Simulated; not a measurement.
Run report: CH₁₂BNSi₃, molecular dynamics (part 1 of 2)

CH₁₂BNSi₃, SMILES BN([SiH2]C)[SiH2][SiH3], computed with RKS r2SCAN/def2-SVP.

The geometry comes from this level: PBE0-D4/def2-TZVP. Figures and captions count atoms from 1; the log counts them from 0 in places.

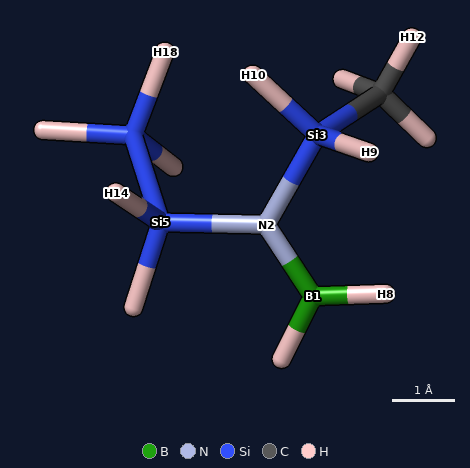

The structure as given in the input (stick view, seen at a tilt; atoms are numbered from 1 in the order of the input). Bond lengths as drawn: B–H 1.20 Å, B–N 1.41 Å, C–H 1.09 Å, C–Si 1.86 Å, H–Si 1.48 to 1.49 Å, N–Si 1.76 Å and Si–Si 2.35 Å.

Results in brief:

| quantity | value |
| --- | --- |
| outcome | finished |
| mean temperature over the second half | 261 K |
| trajectory | 20 steps, 10 fs |
| ensemble | nve |
| temperature in the input | 700 K |
| time step | 0.5 fs |
| potential energy (last step) | −27018.5528 eV |
| SCF solution under orbital rotations (last step) | stable |
| largest force (length of the vector) (last step) | 2.379 eV/Å |
| dipole moment (last step) | 1.38 D |
| hardware | 4 threads of Arm Neoverse V2, 23 GiB of memory available, shared host |
| wall time | 95 s (CPU time 6.1 min) |
| peak memory | 0.26 GiB |

Remarks:

So short a trajectory is not equilibrated.

Input:
```yaml
crystal:
  periodic: [false, false, false]
  atoms:
    - {symbol: B, position_ang: [-1.034661, 0.876128, 1.833119]}
    - {symbol: N, position_ang: [0.017607, 0.413941, 1.020760]}
    - {symbol: Si, position_ang: [0.236284, -1.327873, 0.873056]}
    - {symbol: C, position_ang: [-1.105340, -2.088846, -0.167008]}
    - {symbol: Si, position_ang: [1.050626, 1.511024, 0.120580]}
    - {symbol: Si, position_ang: [0.780558, 1.189383, -2.186784]}
    - {symbol: H, position_ang: [-1.247729, 2.050198, 1.947542]}
    - {symbol: H, position_ang: [-1.721830, 0.075915, 2.411254]}
    - {symbol: H, position_ang: [0.259001, -1.927117, 2.230829]}
    - {symbol: H, position_ang: [1.564614, -1.532076, 0.230399]}
    - {symbol: H, position_ang: [-2.085348, -1.913269, 0.282872]}
    - {symbol: H, position_ang: [-0.958336, -3.168516, -0.254439]}
    - {symbol: H, position_ang: [-1.108119, -1.663622, -1.173532]}
    - {symbol: H, position_ang: [2.474317, 1.266458, 0.482093]}
    - {symbol: H, position_ang: [0.689848, 2.903189, 0.490264]}
    - {symbol: H, position_ang: [-0.617813, 1.505702, -2.587568]}
    - {symbol: H, position_ang: [1.710088, 2.067508, -2.948194]}
    - {symbol: H, position_ang: [1.058632, -0.226928, -2.553643]}
basis:
  gaussian: {orbitals: def2-SVP}
hamiltonian: {xc: {name: r2SCAN}}
md: {timestep: 0.5 fs, n_steps: 20, ensemble: nve, temperature: 700, initial_velocities: maxwell_boltzmann, seed: 668}
```

Launched with:
```bash
dft run in.yaml --threads 4 --pin off --events-out ev --progress --plain --max-ram 11315MiB
```

Output:
```
Functional definition: r2SCAN
  name "r2SCAN"
  cite "Furness, Kaplan, Ning, Perdew & Sun, J. Phys. Chem. Lett. 11, 8208 (2020) doi:10.1021/acs.jpclett.0c02405"
  cite "Furness, Kaplan, Ning, Perdew & Sun, J. Phys. Chem. Lett. 11, 9248 (2020) doi:10.1021/acs.jpclett.0c03077"
  parent r2scan
  parameter k0 = 0.174
  parameter k1 = 0.065
  parameter a1 = 4.9479
  exchange = r2scan_x(k0 = k0, k1 = k1, a1 = a1)
  correlation = r2scan_c
1768 factors; their error is unknown
mean field evaluation 1: about -27009.1999 eV, gradient 6.7e1 eV
mean field evaluation 2: about -26990.6289 eV, gradient 1.1e2 eV
mean field evaluation 4: about -27019.3654 eV, gradient 7.2e0 eV
mean field evaluation 8: about -27019.4944 eV, gradient 3.6e-1 eV
mean field evaluation 16: about -27019.3734 eV, gradient 3.1e-4 eV
mean field -27019.37337606 eV, -992.9436571812 hartree, gradient 1.8e-5 eV, S^2 0.000000; 0 other end points of the search recorded, 0 dependent functions left out
the calculation of the forces begins
reference -27019.37338998 eV, -992.9436576928 hartree; 36, 36 occupied and 120, 120 virtual orbitals, 1768 factors
md step     0: t =     0.00 fs  T =   700.0 K  F+E_penalty+E_count = -27019.37337606 eV  E_kin = 1.447712 eV  conserved = -27017.92566407 eV  (29 SCF iters)
these checks for a lower state are left out or cut short: starts, cluster_reference, orbital_swaps, neighbouring_geometries, increment
1768 factors; their error is unknown
mean field -27019.32126994 eV, -992.9417423167 hartree, gradient 8.5e-6 eV, S^2 0.000000; 0 other end points of the search recorded, 0 dependent functions left out
[... from here on the field's lines of each further geometry are left out, up to the last ...]
md step     1: t =     0.50 fs  T =   675.1 K  F+E_penalty+E_count = -27019.32126994 eV  E_kin = 1.396122 eV  conserved = -27017.92514796 eV  (31 SCF iters)
md step     2: t =     1.00 fs  T =   620.0 K  F+E_penalty+E_count = -27019.20540397 eV  E_kin = 1.282355 eV  conserved = -27017.92304848 eV  (31 SCF iters)
md step     3: t =     1.50 fs  T =   551.3 K  F+E_penalty+E_count = -27019.06016894 eV  E_kin = 1.140158 eV  conserved = -27017.92001081 eV  (30 SCF iters)
md step     4: t =     2.00 fs  T =   490.8 K  F+E_penalty+E_count = -27018.93275707 eV  E_kin = 1.015065 eV  conserved = -27017.91769197 eV  (31 SCF iters)
md step     5: t =     2.50 fs  T =   454.9 K  F+E_penalty+E_count = -27018.85846496 eV  E_kin = 0.940891 eV  conserved = -27017.91757424 eV  (31 SCF iters)
md step     6: t =     3.00 fs  T =   444.8 K  F+E_penalty+E_count = -27018.83937442 eV  E_kin = 0.919872 eV  conserved = -27017.91950281 eV  (31 SCF iters)
md step     7: t =     3.50 fs  T =   447.1 K  F+E_penalty+E_count = -27018.84644966 eV  E_kin = 0.924575 eV  conserved = -27017.92187498 eV  (31 SCF iters)
md step     8: t =     4.00 fs  T =   444.5 K  F+E_penalty+E_count = -27018.84247954 eV  E_kin = 0.919245 eV  conserved = -27017.92323407 eV  (31 SCF iters)
md step     9: t =     4.50 fs  T =   425.9 K  F+E_penalty+E_count = -27018.80404220 eV  E_kin = 0.880828 eV  conserved = -27017.92321401 eV  (31 SCF iters)
md step    10: t =     5.00 fs  T =   389.7 K  F+E_penalty+E_count = -27018.72829220 eV  E_kin = 0.806030 eV  conserved = -27017.92226210 eV  (31 SCF iters)
md step    11: t =     5.50 fs  T =   341.6 K  F+E_penalty+E_count = -27018.62741135 eV  E_kin = 0.706434 eV  conserved = -27017.92097743 eV  (31 SCF iters)
md step    12: t =     6.00 fs  T =   290.1 K  F+E_penalty+E_count = -27018.51978805 eV  E_kin = 0.599999 eV  conserved = -27017.91978920 eV  (32 SCF iters)
md step    13: t =     6.50 fs  T =   243.9 K  F+E_penalty+E_count = -27018.42326599 eV  E_kin = 0.504363 eV  conserved = -27017.91890297 eV  (31 SCF iters)
md step    14: t =     7.00 fs  T =   209.5 K  F+E_penalty+E_count = -27018.35158168 eV  E_kin = 0.433204 eV  conserved = -27017.91837789 eV  (32 SCF iters)
md step    15: t =     7.50 fs  T =   190.9 K  F+E_penalty+E_count = -27018.31310276 eV  E_kin = 0.394902 eV  conserved = -27017.91820096 eV  (32 SCF iters)
md step    16: t =     8.00 fs  T =   189.7 K  F+E_penalty+E_count = -27018.31076029 eV  E_kin = 0.392417 eV  conserved = -27017.91834332 eV  (32 SCF iters)
md step    17: t =     8.50 fs  T =   204.8 K  F+E_penalty+E_count = -27018.34240373 eV  E_kin = 0.423624 eV  conserved = -27017.91878000 eV  (32 SCF iters)
md step    18: t =     9.00 fs  T =   232.9 K  F+E_penalty+E_count = -27018.40122339 eV  E_kin = 0.481735 eV  conserved = -27017.91948792 eV  (30 SCF iters)
md step    19: t =     9.50 fs  T =   268.7 K  F+E_penalty+E_count = -27018.47619958 eV  E_kin = 0.555761 eV  conserved = -27017.92043847 eV  (32 SCF iters)
the calculation of the forces begins
reference -27018.55279175 eV, -992.9135012640 hartree; 36, 36 occupied and 120, 120 virtual orbitals, 1768 factors
1768 factors; their error is unknown
mean field evaluation 192: about -27018.5528 eV, gradient 5.0e-2 eV
mean field -27018.55277775 eV, -992.9135007493 hartree, gradient 1.1e-5 eV, S^2 0.000000; 1 other end points of the search recorded, 0 dependent functions left out
the calculation of the forces begins
reference -27018.55279175 eV, -992.9135012640 hartree; 36, 36 occupied and 120, 120 virtual orbitals, 1768 factors
md step    20: t =    10.00 fs  T =   305.2 K  F+E_penalty+E_count = -27018.55277775 eV  E_kin = 0.631220 eV  conserved = -27017.92155801 eV  (30 SCF iters)
```

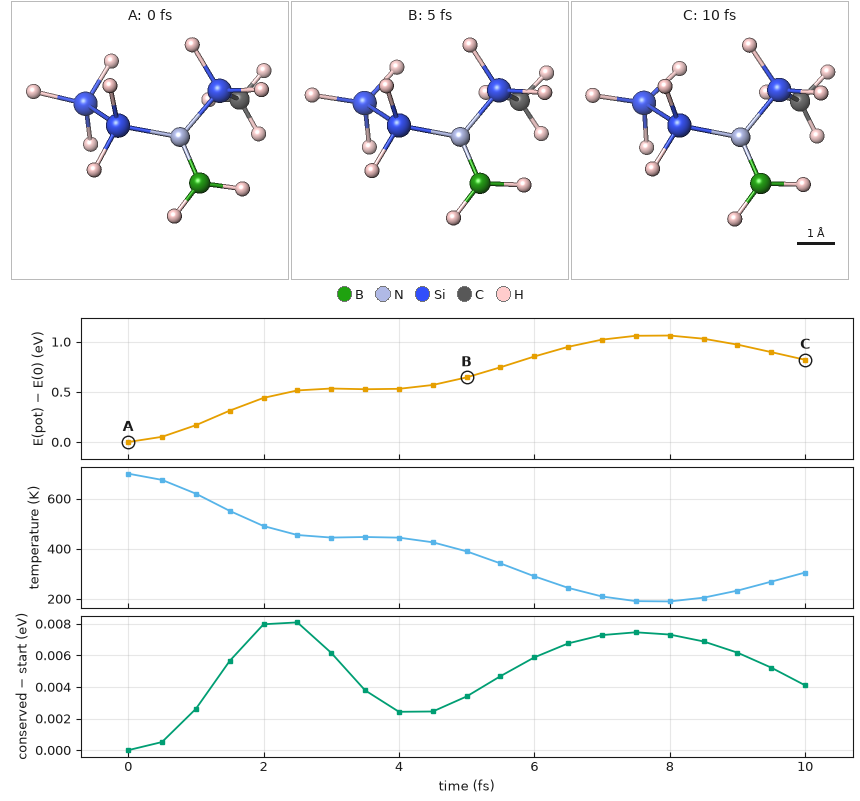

Frames of the molecular dynamics (ball-and-stick, seen at a tilt) above the curves, on which the letters mark them. The trajectory kept here has 21 frames over 10 fs. The temperature starts at 700 K, ranges from 190 to 700 K and averages 261 K over the second half. The potential energy ends 0.821 eV above its first value. The conserved quantity stays within 0.0081 eV. After an unweighted best fit of the last frame on the first, the root-mean-square displacement is 0.16 Å, and H18 has moved furthest (0.39 Å).

```
Total energy: -27018.55279175 eV, -992.9135012640 hartree
Atom 0 at    -1.048448     0.869032     1.865458 Å, force    -0.380650    -0.129448    -1.267854 eV/Å
Atom 1 at    -0.004460     0.404435     1.020510 Å, force     0.353255     0.706806     0.820312 eV/Å
Atom 2 at     0.271896    -1.324441     0.888891 Å, force    -1.300156    -0.322344    -0.647523 eV/Å
Atom 3 at    -1.147303    -2.064840    -0.149440 Å, force     1.229097    -1.873028    -0.799289 eV/Å
Atom 4 at     1.059058     1.494875     0.176832 Å, force     0.411614     0.225147    -2.085219 eV/Å
Atom 5 at     0.784375     1.190399    -2.269851 Å, force    -0.365876    -0.371570     1.895768 eV/Å
Atom 6 at    -1.439383     2.025741     1.787087 Å, force     0.318387    -0.220635     0.466461 eV/Å
Atom 7 at    -1.668699    -0.026846     2.360512 Å, force    -0.365052     0.021463     0.656592 eV/Å
Atom 8 at     0.171879    -1.869154     2.218076 Å, force     0.371981    -0.485119     0.962953 eV/Å
Atom 9 at     1.604409    -1.458138     0.223325 Å, force    -0.085074    -0.252398     0.033386 eV/Å
Atom 10 at    -2.210730    -1.896492     0.118502 Å, force     0.497538     0.444382    -0.025231 eV/Å
Atom 11 at    -1.045408    -3.228298    -0.213829 Å, force     0.003977     1.708312     0.167591 eV/Å
Atom 12 at    -0.870873    -1.712882    -1.179806 Å, force    -0.795054    -0.135904     0.360234 eV/Å
Atom 13 at     2.539752     1.390627     0.454821 Å, force    -0.290499    -0.235765     0.246128 eV/Å
Atom 14 at     0.685348     2.899092     0.397272 Å, force    -0.174585     0.366853     0.267351 eV/Å
Atom 15 at    -0.588349     1.669413    -2.554667 Å, force    -0.195878     0.191464    -0.177666 eV/Å
Atom 16 at     1.768039     2.222329    -2.738124 Å, force     0.114361    -0.565306    -0.589676 eV/Å
Atom 17 at     0.692331    -0.329768    -2.562072 Å, force     0.652614     0.927091    -0.284317 eV/Å
Dipole moment:     0.142407    -0.216560    -0.125638 e Å
```

Trajectory as extended XYZ (Å, eV, eV/Å), 12 of the 21 frames kept, from step=0 to step=20:
```
18
Properties=species:S:1:pos:R:3:forces:R:3 step=0 time_fs=0.0 energy=-27019.37338 temperature=700.0
B    -1.0347    0.8761    1.8331   -0.0827   0.0404   0.0579
N     0.0176    0.4139    1.0208   -0.0907   0.0596   0.0690
Si    0.2363   -1.3279    0.8731    0.0800  -0.4200   0.0410
C    -1.1053   -2.0888   -0.1670    0.1241   0.0672   0.0912
Si    1.0506    1.5110    0.1206    0.2253   0.2950  -0.2062
Si    0.7806    1.1894   -2.1868    0.0144   0.0043   0.0437
H    -1.2477    2.0502    1.9475   -0.0637   0.2768   0.0327
H    -1.7218    0.0759    2.4113   -0.1597  -0.1871   0.1362
H     0.2590   -1.9271    2.2308    0.0075  -0.0613   0.1133
H     1.5646   -1.5321    0.2304    0.1114  -0.0246  -0.0541
H    -2.0853   -1.9133    0.2829   -0.2827   0.0411   0.1175
H    -0.9583   -3.1685   -0.2544    0.0296  -0.3008  -0.0338
H    -1.1081   -1.6636   -1.1735   -0.0163   0.1151  -0.2915
H     2.4743    1.2665    0.4821    0.1396  -0.0171   0.0178
H     0.6898    2.9032    0.4903   -0.0130   0.1264   0.0093
H    -0.6178    1.5057   -2.5876   -0.1321   0.0296  -0.0358
H     1.7101    2.0675   -2.9482    0.0806   0.0818  -0.0714
H     1.0586   -0.2269   -2.5536    0.0281  -0.1264  -0.0368
18
Properties=species:S:1:pos:R:3:forces:R:3 step=2 time_fs=1.0 energy=-27019.20540 temperature=620.0
B    -1.0342    0.8783    1.8387   -0.1849  -0.4414  -0.1415
N     0.0153    0.4112    1.0190   -0.0644   0.2371   0.2380
Si    0.2408   -1.3257    0.8730   -0.1773  -0.7851   0.5794
C    -1.1117   -2.0883   -0.1677    0.1147   1.7642   1.4536
Si    1.0513    1.5080    0.1279    0.1135   0.5848  -0.4718
Si    0.7819    1.1883   -2.1966   -0.3261   0.4766   0.3904
H    -1.2701    2.0440    1.9176   -0.0704   0.4108   0.1393
H    -1.7178    0.0469    2.3963   -0.0628   0.0539   0.1394
H     0.2383   -1.9345    2.2632    0.0911   0.1597  -0.4068
H     1.5711   -1.5187    0.2284    0.0755  -0.0621  -0.0304
H    -2.0959   -1.9420    0.2751   -0.3566   0.3479   0.0589
H    -0.9911   -3.1111   -0.2472    0.4989  -2.7983  -0.1973
H    -1.0538   -1.6859   -1.1453   -0.1996   0.6957  -1.4680
H     2.4801    1.2841    0.4721    0.1632  -0.0555   0.0812
H     0.6865    2.9191    0.4799    0.0370  -0.1265  -0.0131
H    -0.6292    1.5216   -2.5849    0.0819   0.0157   0.0018
H     1.7160    2.0993   -2.9154    0.0763  -0.0434  -0.1446
H     1.0045   -0.2233   -2.5387    0.1900  -0.4342  -0.2084
```
